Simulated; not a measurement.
# AlP+ (doublet): PBE, BLYP, r2SCAN, PBE0, B3LYP over a scan of the distance Al1–P2, cc-pVTZ, part 2 of 3

Gaussian basis; cc-pVTZ, all electrons in the functionals. The steps go on from the part before.

### 18 r2SCAN, 4.436 Å

The input, in.yaml:

```yaml
crystal:
  periodic: [false, false, false]
  atoms:
    - {symbol: Al, position_ang: [0.000000, 0.000000, 0.000000]}
    - {symbol: P, position_ang: [0.000000, 0.000000, 4.436000]}
basis:
  gaussian: {orbitals: cc-pVTZ}
total_charge: 1
magnetization: {spin_polarized: true, initial_magnetization: 1}
hamiltonian: {xc: {name: r2SCAN}}
```

On the command line:

```sh
$ dft run in.yaml --threads 1 --pin off --events-out ev --progress --plain --max-ram 2393MiB
```

What it wrote, cut to the lines that bear on the results:

```text
Functional definition: r2SCAN
  name "r2SCAN"
  cite "Furness, Kaplan, Ning, Perdew & Sun, J. Phys. Chem. Lett. 11, 8208 (2020) doi:10.1021/acs.jpclett.0c02405"
  cite "Furness, Kaplan, Ning, Perdew & Sun, J. Phys. Chem. Lett. 11, 9248 (2020) doi:10.1021/acs.jpclett.0c03077"
  parent r2scan
[...]
538 factors; their error is unknown
[...]
mean field -15873.35672586 eV, -583.3351003279 hartree, gradient 1.8e-6 eV, S^2 1.776232; 5 other end points of the search recorded, 0 dependent functions left out
reference -15873.35674102 eV, -583.3351008847 hartree; 14, 13 occupied and 54, 55 virtual orbitals, 538 factors
Total energy: -15873.35674102 eV, -583.3351008847 hartree
```

Wall time 33 s (1 thread of Arm Neoverse V1, shared host).

From the report: ⟨S²⟩ of the determinant 1.776 (pure doublet: 0.75). The determinant is far from a pure spin state, so its energy mixes those of several spin states (harmless only where they are near-degenerate, as at dissociation).

From 2.381 Å: +24.7 kcal/mol.

### 19 r2SCAN, 6.545 Å

Changes to in.yaml since step 18:

```diff
@@ -4,3 +4,3 @@
     - {symbol: Al, position_ang: [0.000000, 0.000000, 0.000000]}
-    - {symbol: P, position_ang: [0.000000, 0.000000, 4.436000]}
+    - {symbol: P, position_ang: [0.000000, 0.000000, 6.545000]}
 basis:
```

Launched as before.

What it wrote, cut to the lines that bear on the results:

```text
Functional definition: r2SCAN
  name "r2SCAN"
  cite "Furness, Kaplan, Ning, Perdew & Sun, J. Phys. Chem. Lett. 11, 8208 (2020) doi:10.1021/acs.jpclett.0c02405"
  cite "Furness, Kaplan, Ning, Perdew & Sun, J. Phys. Chem. Lett. 11, 9248 (2020) doi:10.1021/acs.jpclett.0c03077"
  parent r2scan
[...]
538 factors; their error is unknown
[...]
mean field -15873.20164046 eV, -583.3294010444 hartree, gradient 6.7e-7 eV, S^2 1.775898; 8 other end points of the search recorded, 0 dependent functions left out
reference -15873.20165894 eV, -583.3294017234 hartree; 14, 13 occupied and 54, 55 virtual orbitals, 538 factors
Total energy: -15873.20165894 eV, -583.3294017234 hartree
```

Wall time 41 s (1 thread of Arm Neoverse V1, shared host).

From the report: ⟨S²⟩ of the determinant 1.776 (pure doublet: 0.75). The determinant is far from a pure spin state, so its energy mixes those of several spin states (harmless only where they are near-degenerate, as at dissociation).

From 2.381 Å: +28.3 kcal/mol.

### 20 PBE0, 2.106 Å

The input, in.yaml:

```yaml
crystal:
  periodic: [false, false, false]
  atoms:
    - {symbol: Al, position_ang: [0.000000, 0.000000, 0.000000]}
    - {symbol: P, position_ang: [0.000000, 0.000000, 2.106000]}
basis:
  gaussian: {orbitals: cc-pVTZ}
total_charge: 1
magnetization: {spin_polarized: true, initial_magnetization: 1}
hamiltonian: {xc: {name: PBE0}}
output: {forces: true, orbitals: {seedname: orbitals}}
```

Same command.

What it wrote, cut to the lines that bear on the results:

```text
Functional definition: PBE0
  name "PBE0"
  cite "Adamo & Barone, J. Chem. Phys. 110, 6158 (1999) doi:10.1063/1.478522"
  cite "Perdew, Burke & Ernzerhof, Phys. Rev. Lett. 77, 3865 (1996) doi:10.1103/PhysRevLett.77.3865"
  parent pbe
[...]
569 factors; their error is unknown
[...]
mean field -15868.93138448 eV, -583.1724720316 hartree, gradient 1.9e-6 eV, S^2 1.768519; 4 other end points of the search recorded, 0 dependent functions left out
[...]
reference -15868.93140808 eV, -583.1724728991 hartree; 14, 13 occupied and 54, 55 virtual orbitals, 569 factors
Total energy: -15868.93140808 eV, -583.1724728991 hartree
Atom 0 at     0.000000     0.000000     0.000000 Å, force     0.000000    -0.000000    -3.641437 eV/Å
Atom 1 at     0.000000     0.000000     2.106000 Å, force    -0.000000    -0.000000     3.641437 eV/Å
Dipole moment:     0.000000    -0.000000    -0.582143 e Å
```

It took 9 s on 1 thread of Arm Neoverse V1, shared host.

From the report: ⟨S²⟩ of the determinant 1.769 (pure doublet: 0.75). The determinant is far from a pure spin state, so its energy mixes those of several spin states (harmless only where they are near-degenerate, as at dissociation).

### 21 PBE0, 2.381 Å

The input, in.yaml:

```yaml
crystal:
  periodic: [false, false, false]
  atoms:
    - {symbol: Al, position_ang: [0.000000, 0.000000, 0.000000]}
    - {symbol: P, position_ang: [0.000000, 0.000000, 2.380600]}
basis:
  gaussian: {orbitals: cc-pVTZ}
total_charge: 1
magnetization: {spin_polarized: true, initial_magnetization: 1}
hamiltonian: {xc: {name: PBE0}}
output: {orbitals: {seedname: orbitals}}
```

Launched as before.

What it wrote, cut to the lines that bear on the results:

```text
Functional definition: PBE0
  name "PBE0"
  cite "Adamo & Barone, J. Chem. Phys. 110, 6158 (1999) doi:10.1063/1.478522"
  cite "Perdew, Burke & Ernzerhof, Phys. Rev. Lett. 77, 3865 (1996) doi:10.1103/PhysRevLett.77.3865"
  parent pbe
[...]
569 factors; their error is unknown
[...]
mean field -15869.34413487 eV, -583.1876403288 hartree, gradient 1.3e-5 eV, S^2 1.775354; 5 other end points of the search recorded, 0 dependent functions left out
reference -15869.34415897 eV, -583.1876412142 hartree; 14, 13 occupied and 54, 55 virtual orbitals, 569 factors
Total energy: -15869.34415897 eV, -583.1876412142 hartree
```

It took 8.5 s on 1 thread of Arm Neoverse V1, shared host.

From the report: ⟨S²⟩ of the determinant 1.775 (pure doublet: 0.75). The determinant is far from a pure spin state, so its energy mixes those of several spin states (harmless only where they are near-degenerate, as at dissociation).

The fields below are evaluated on a grid from the run's orbitals.

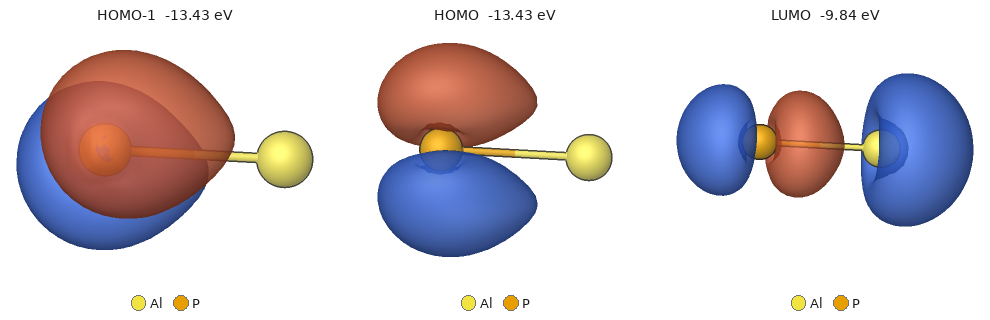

PBE0/cc-pVTZ orbitals (alpha spin) near the gap, drawn at the value that encloses 70 % of each; the two colours are the two signs.

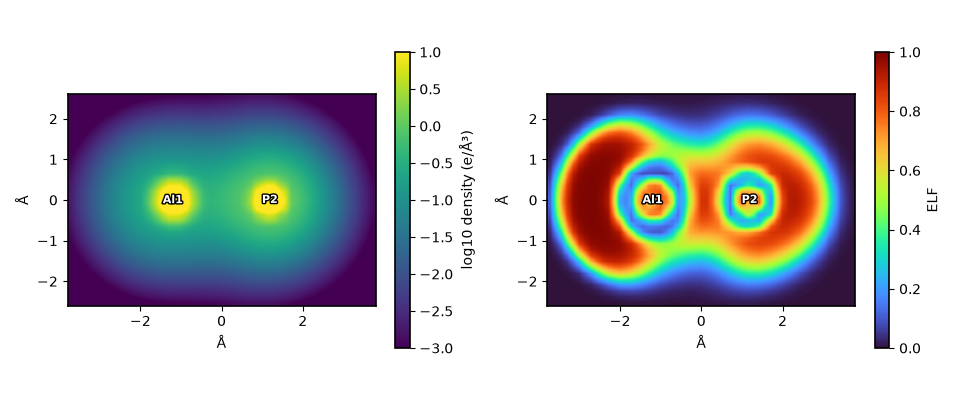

Density (left) and ELF (right) in a plane through or near 2 of the atoms.

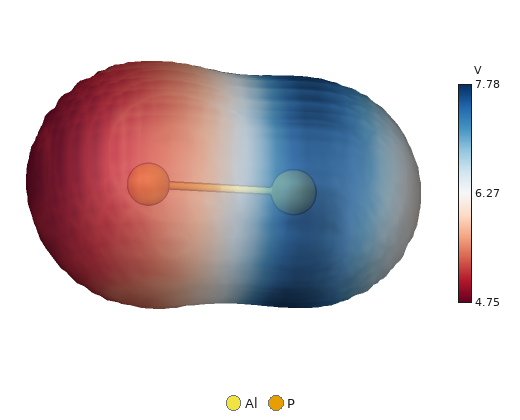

The potential that a unit positive charge feels on the 0.002 e/bohr³ surface, from 4.75 V near P2 to 7.78 V near Al1.

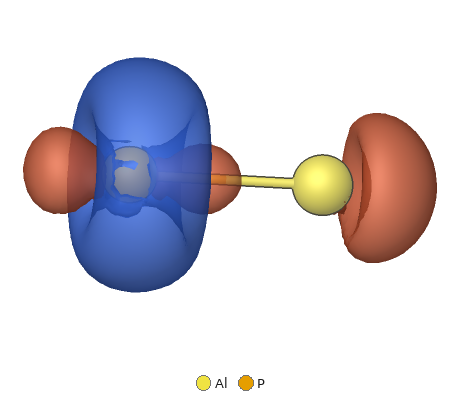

Spin density at ±0.07 e/Å³ (alpha excess blue, beta excess red).

### 22 PBE0, 2.575 Å

Changes to in.yaml since step 21:

```diff
@@ -4,3 +4,3 @@
     - {symbol: Al, position_ang: [0.000000, 0.000000, 0.000000]}
-    - {symbol: P, position_ang: [0.000000, 0.000000, 2.380600]}
+    - {symbol: P, position_ang: [0.000000, 0.000000, 2.575000]}
 basis:
```

Launched as before.

What it wrote, cut to the lines that bear on the results:

```text
Functional definition: PBE0
  name "PBE0"
  cite "Adamo & Barone, J. Chem. Phys. 110, 6158 (1999) doi:10.1063/1.478522"
  cite "Perdew, Burke & Ernzerhof, Phys. Rev. Lett. 77, 3865 (1996) doi:10.1103/PhysRevLett.77.3865"
  parent pbe
[...]
569 factors; their error is unknown
[...]
mean field -15869.26531354 eV, -583.1847436980 hartree, gradient 1.3e-5 eV, S^2 1.780131; 5 other end points of the search recorded, 0 dependent functions left out
reference -15869.26533797 eV, -583.1847445959 hartree; 14, 13 occupied and 54, 55 virtual orbitals, 569 factors
Total energy: -15869.26533797 eV, -583.1847445959 hartree
```

Run time: 8.5 s. Hardware: 1 thread of Arm Neoverse V1, shared host.

From the report: ⟨S²⟩ of the determinant 1.780 (pure doublet: 0.75). The determinant is far from a pure spin state, so its energy mixes those of several spin states (harmless only where they are near-degenerate, as at dissociation).

From 2.381 Å: +1.8 kcal/mol.

Orbitals, density, ELF and potential are computed afterwards from the orbital file.

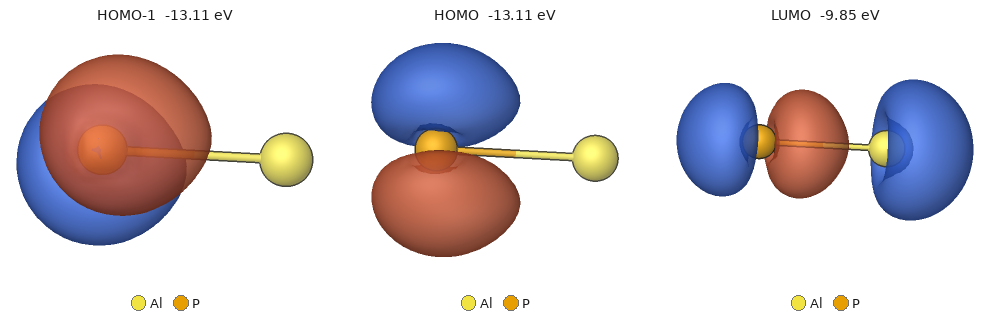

Frontier orbitals at PBE0/cc-pVTZ (alpha spin); each surface holds 70 % of the orbital's density, blue and red mark the sign.

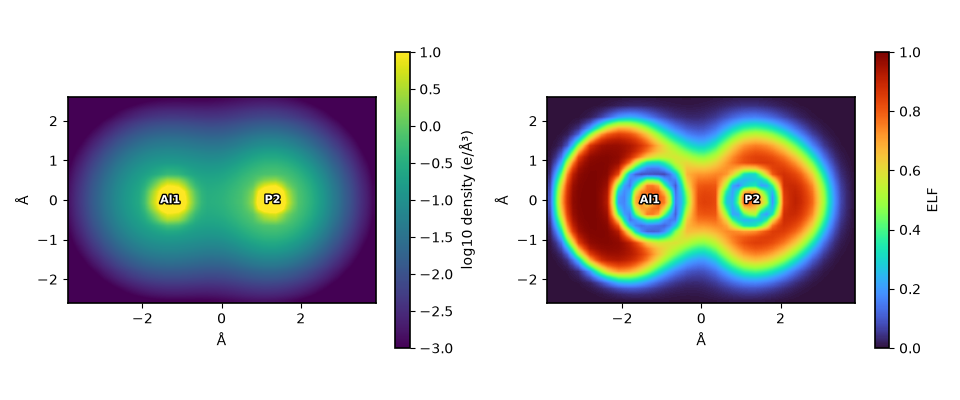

Density (left) and ELF (right) in a plane through or near 2 of the atoms.

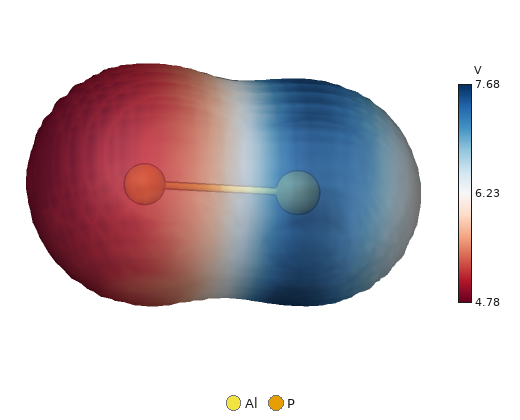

The potential that a unit positive charge feels on the 0.002 e/bohr³ surface, from 4.78 V near P2 to 7.68 V near Al1.

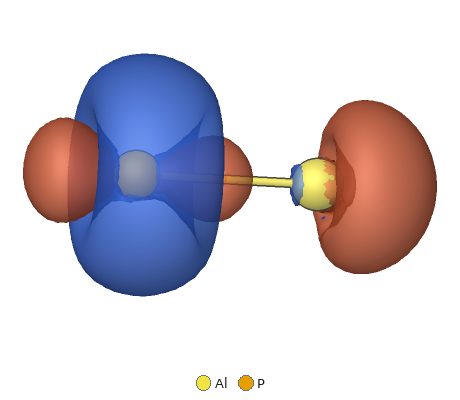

Spin density at ±0.03 e/Å³ (alpha excess blue, beta excess red).

### 23 PBE0, 3.336 Å

The input, in.yaml:

```yaml
crystal:
  periodic: [false, false, false]
  atoms:
    - {symbol: Al, position_ang: [0.000000, 0.000000, 0.000000]}
    - {symbol: P, position_ang: [0.000000, 0.000000, 3.336000]}
basis:
  gaussian: {orbitals: cc-pVTZ}
total_charge: 1
magnetization: {spin_polarized: true, initial_magnetization: 1}
hamiltonian: {xc: {name: PBE0}}
output: {forces: true, orbitals: {seedname: orbitals}}
```

Same command.

What it wrote, cut to the lines that bear on the results:

```text
Functional definition: PBE0
  name "PBE0"
  cite "Adamo & Barone, J. Chem. Phys. 110, 6158 (1999) doi:10.1063/1.478522"
  cite "Perdew, Burke & Ernzerhof, Phys. Rev. Lett. 77, 3865 (1996) doi:10.1103/PhysRevLett.77.3865"
  parent pbe
[...]
569 factors; their error is unknown
[...]
mean field -15868.70944676 eV, -583.1643159708 hartree, gradient 2.5e-9 eV, S^2 1.763438; 13 other end points of the search recorded, 0 dependent functions left out
[...]
reference -15868.70947233 eV, -583.1643169106 hartree; 14, 13 occupied and 54, 55 virtual orbitals, 569 factors
Total energy: -15868.70947233 eV, -583.1643169106 hartree
Atom 0 at     0.000000     0.000000     0.000000 Å, force    -0.000000     0.000000     0.513640 eV/Å
Atom 1 at     0.000000     0.000000     3.336000 Å, force     0.000000    -0.000000    -0.513640 eV/Å
Dipole moment:     0.000000     0.004935    -1.083244 e Å
```

Wall time 23 s (1 thread of Arm Neoverse V1, shared host).

From the report: ⟨S²⟩ of the determinant 1.763 (pure doublet: 0.75). The determinant is far from a pure spin state, so its energy mixes those of several spin states (harmless only where they are near-degenerate, as at dissociation).

From 2.381 Å: +14.6 kcal/mol.

The fields below are evaluated on a grid from the run's orbitals.

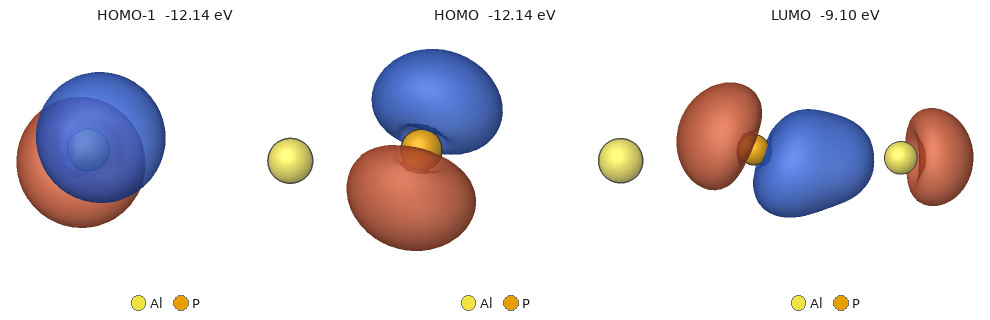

Frontier orbitals at PBE0/cc-pVTZ (alpha spin); each surface holds 70 % of the orbital's density, blue and red mark the sign.

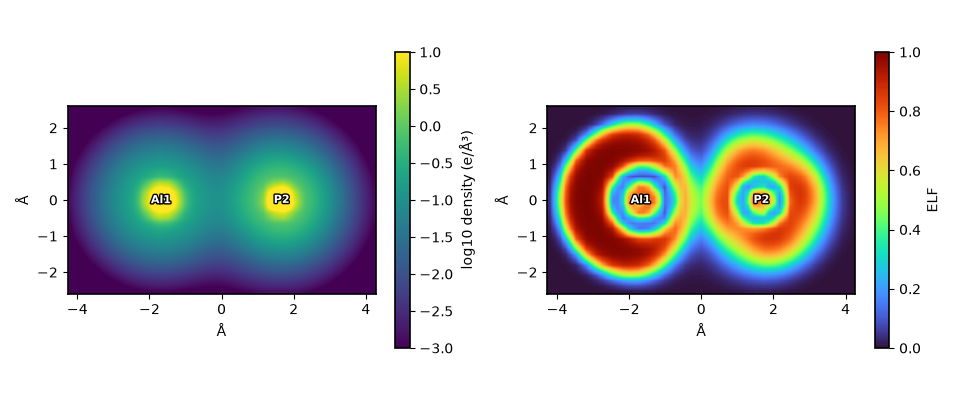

Density (left) and ELF (right) in a plane through or near 2 of the atoms.

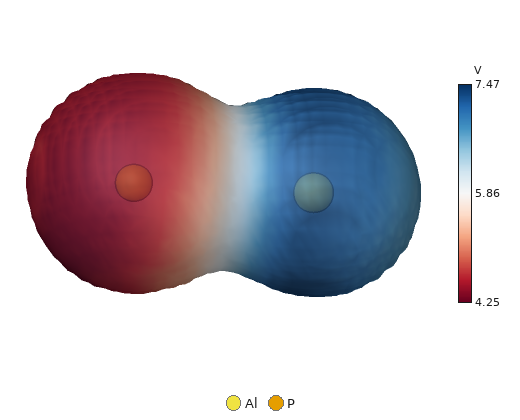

The potential that a unit positive charge feels on the 0.002 e/bohr³ surface, from 4.25 V near P2 to 7.47 V near Al1.

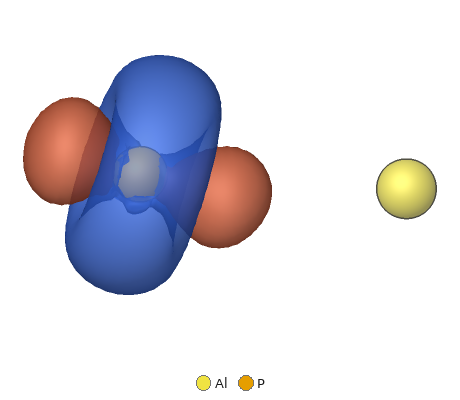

Spin density at ±0.06 e/Å³ (alpha excess blue, beta excess red).

### 24 PBE0, 4.436 Å

The input, in.yaml:

```yaml
crystal:
  periodic: [false, false, false]
  atoms:
    - {symbol: Al, position_ang: [0.000000, 0.000000, 0.000000]}
    - {symbol: P, position_ang: [0.000000, 0.000000, 4.436000]}
basis:
  gaussian: {orbitals: cc-pVTZ}
total_charge: 1
magnetization: {spin_polarized: true, initial_magnetization: 1}
hamiltonian: {xc: {name: PBE0}}
output: {orbitals: {seedname: orbitals}}
```

Launched as before.

What it wrote, cut to the lines that bear on the results:

```text
Functional definition: PBE0
  name "PBE0"
  cite "Adamo & Barone, J. Chem. Phys. 110, 6158 (1999) doi:10.1063/1.478522"
  cite "Perdew, Burke & Ernzerhof, Phys. Rev. Lett. 77, 3865 (1996) doi:10.1103/PhysRevLett.77.3865"
  parent pbe
[...]
569 factors; their error is unknown
[...]
mean field -15868.34612420 eV, -583.1509641129 hartree, gradient 4.1e-6 eV, S^2 1.764163; 13 other end points of the search recorded, 0 dependent functions left out
reference -15868.34615334 eV, -583.1509651840 hartree; 14, 13 occupied and 54, 55 virtual orbitals, 569 factors
Total energy: -15868.34615334 eV, -583.1509651840 hartree
```

Run time: 20 s. Hardware: 1 thread of Arm Neoverse V1, shared host.

From the report: ⟨S²⟩ of the determinant 1.764 (pure doublet: 0.75). The determinant is far from a pure spin state, so its energy mixes those of several spin states (harmless only where they are near-degenerate, as at dissociation).

From 2.381 Å: +23.0 kcal/mol.

### 25 PBE0, 6.545 Å

Changes to in.yaml since step 24:

```diff
@@ -4,3 +4,3 @@
     - {symbol: Al, position_ang: [0.000000, 0.000000, 0.000000]}
-    - {symbol: P, position_ang: [0.000000, 0.000000, 4.436000]}
+    - {symbol: P, position_ang: [0.000000, 0.000000, 6.545000]}
 basis:
```

Launched as before.

What it wrote, cut to the lines that bear on the results:

```text
Functional definition: PBE0
  name "PBE0"
  cite "Adamo & Barone, J. Chem. Phys. 110, 6158 (1999) doi:10.1063/1.478522"
  cite "Perdew, Burke & Ernzerhof, Phys. Rev. Lett. 77, 3865 (1996) doi:10.1103/PhysRevLett.77.3865"
  parent pbe
[...]
569 factors; their error is unknown
[...]
mean field -15868.19177409 eV, -583.1452918511 hartree, gradient 6.8e-6 eV, S^2 1.767885; 9 other end points of the search recorded, 0 dependent functions left out
reference -15868.19180875 eV, -583.1452931249 hartree; 14, 13 occupied and 54, 55 virtual orbitals, 569 factors
Total energy: -15868.19180875 eV, -583.1452931249 hartree
```

It took 13 s on 1 thread of Arm Neoverse V1, shared host.

From the report: ⟨S²⟩ of the determinant 1.768 (pure doublet: 0.75). The determinant is far from a pure spin state, so its energy mixes those of several spin states (harmless only where they are near-degenerate, as at dissociation).

From 2.381 Å: +26.6 kcal/mol.

### 26 B3LYP, 2.106 Å

The input, in.yaml:

```yaml
crystal:
  periodic: [false, false, false]
  atoms:
    - {symbol: Al, position_ang: [0.000000, 0.000000, 0.000000]}
    - {symbol: P, position_ang: [0.000000, 0.000000, 2.106000]}
basis:
  gaussian: {orbitals: cc-pVTZ}
total_charge: 1
magnetization: {spin_polarized: true, initial_magnetization: 1}
hamiltonian: {xc: {name: B3LYP}}
```

Launched as before.

What it wrote, cut to the lines that bear on the results:

```text
Functional definition: B3LYP
  name "B3LYP"
  cite "Stephens, Devlin, Chabalowski & Frisch, J. Phys. Chem. 98, 11623 (1994) doi:10.1021/j100096a001"
  cite "Becke, Phys. Rev. A 38, 3098 (1988) doi:10.1103/PhysRevA.38.3098"
  cite "Lee, Yang & Parr, Phys. Rev. B 37, 785 (1988) doi:10.1103/PhysRevB.37.785"
  cite "Vosko, Wilk & Nusair, Can. J. Phys. 58, 1200 (1980) doi:10.1139/p80-159"
[...]
553 factors; their error is unknown
[...]
mean field -15876.51929540 eV, -583.4513226146 hartree, gradient 3.0e-6 eV, S^2 1.763122; 7 other end points of the search recorded, 0 dependent functions left out
reference -15876.51947395 eV, -583.4513291763 hartree; 14, 13 occupied and 54, 55 virtual orbitals, 553 factors
Total energy: -15876.51947395 eV, -583.4513291763 hartree
```

Wall time 11 s (1 thread of Arm Neoverse V1, shared host).

From the report: ⟨S²⟩ of the determinant 1.763 (pure doublet: 0.75). The determinant is far from a pure spin state, so its energy mixes those of several spin states (harmless only where they are near-degenerate, as at dissociation).

### 27 B3LYP, 2.381 Å

Changes to in.yaml since step 26:

```diff
@@ -4,3 +4,3 @@
     - {symbol: Al, position_ang: [0.000000, 0.000000, 0.000000]}
-    - {symbol: P, position_ang: [0.000000, 0.000000, 2.106000]}
+    - {symbol: P, position_ang: [0.000000, 0.000000, 2.380600]}
 basis:
```

Launched as before.

What it wrote, cut to the lines that bear on the results:

```text
Functional definition: B3LYP
  name "B3LYP"
  cite "Stephens, Devlin, Chabalowski & Frisch, J. Phys. Chem. 98, 11623 (1994) doi:10.1021/j100096a001"
  cite "Becke, Phys. Rev. A 38, 3098 (1988) doi:10.1103/PhysRevA.38.3098"
  cite "Lee, Yang & Parr, Phys. Rev. B 37, 785 (1988) doi:10.1103/PhysRevB.37.785"
  cite "Vosko, Wilk & Nusair, Can. J. Phys. 58, 1200 (1980) doi:10.1139/p80-159"
[...]
553 factors; their error is unknown
[...]
mean field -15876.98553858 eV, -583.4684567354 hartree, gradient 1.5e-5 eV, S^2 1.767603; 6 other end points of the search recorded, 0 dependent functions left out
reference -15876.98572246 eV, -583.4684634930 hartree; 14, 13 occupied and 54, 55 virtual orbitals, 553 factors
Total energy: -15876.98572246 eV, -583.4684634930 hartree
```

Run time: 10 s. Hardware: 1 thread of Arm Neoverse V1, shared host.

From the report: ⟨S²⟩ of the determinant 1.768 (pure doublet: 0.75). The determinant is far from a pure spin state, so its energy mixes those of several spin states (harmless only where they are near-degenerate, as at dissociation).

### 28 B3LYP, 2.575 Å

Changes to in.yaml since step 27:

```diff
@@ -4,3 +4,3 @@
     - {symbol: Al, position_ang: [0.000000, 0.000000, 0.000000]}
-    - {symbol: P, position_ang: [0.000000, 0.000000, 2.380600]}
+    - {symbol: P, position_ang: [0.000000, 0.000000, 2.575000]}
 basis:
```

Launched as before.

What it wrote, cut to the lines that bear on the results:

```text
Functional definition: B3LYP
  name "B3LYP"
  cite "Stephens, Devlin, Chabalowski & Frisch, J. Phys. Chem. 98, 11623 (1994) doi:10.1021/j100096a001"
  cite "Becke, Phys. Rev. A 38, 3098 (1988) doi:10.1103/PhysRevA.38.3098"
  cite "Lee, Yang & Parr, Phys. Rev. B 37, 785 (1988) doi:10.1103/PhysRevB.37.785"
  cite "Vosko, Wilk & Nusair, Can. J. Phys. 58, 1200 (1980) doi:10.1139/p80-159"
[...]
553 factors; their error is unknown
[...]
mean field -15876.95410831 eV, -583.4673016944 hartree, gradient 3.9e-6 eV, S^2 1.770342; 5 other end points of the search recorded, 0 dependent functions left out
reference -15876.95429593 eV, -583.4673085892 hartree; 14, 13 occupied and 54, 55 virtual orbitals, 553 factors
Total energy: -15876.95429593 eV, -583.4673085892 hartree
```

Wall time 9 s (1 thread of Arm Neoverse V1, shared host).

From the report: ⟨S²⟩ of the determinant 1.770 (pure doublet: 0.75). The determinant is far from a pure spin state, so its energy mixes those of several spin states (harmless only where they are near-degenerate, as at dissociation).

From 2.381 Å: +0.7 kcal/mol.

[end of part 2 of 3]
